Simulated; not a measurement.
# The band structure of MoTe₂, by element

MoTe₂ in the hexagonal space group P6₃/mmc, a = 3.564 Å and c = 14.723 Å. An r²SCAN calculation with spin–orbit coupling by the program (a plane-wave cutoff of 500 eV and 12 × 12 × 2 k-points). The size of the dots shows how much of each state lies on each element, as shares of the weight projected on atoms.

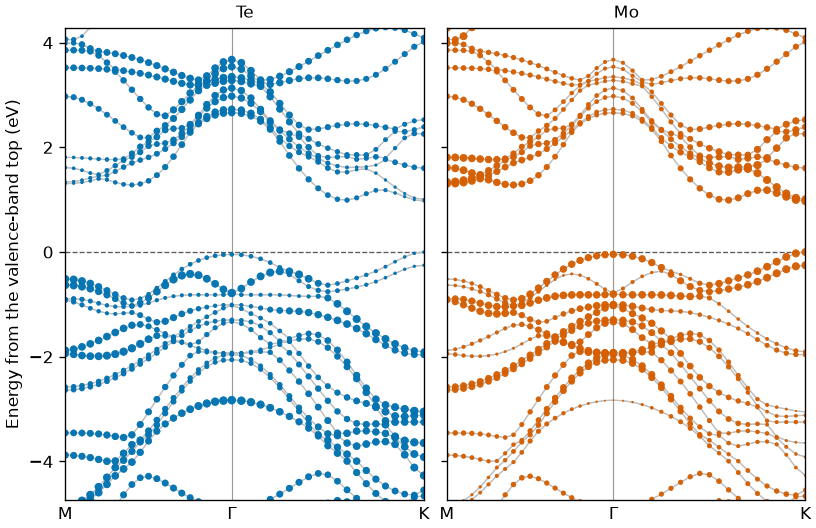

At the valence-band top, at K, 85 % of the weight lies on Mo and 15 % on Te. At the conduction-band bottom, at K, 90 % of the weight lies on Mo and 10 % on Te. Both band edges lie at K on this path. The smallest gap on the path, 0.97 eV, is a vertical one to within 0.01 eV.

Run time: 3.6 min on 4 threads of Arm Neoverse V2, shared host (SCF and bands, r2SCAN, spin-orbit, Te2Mo, 6 atoms, k-mesh 12×12×2, cutoff 500 eV).
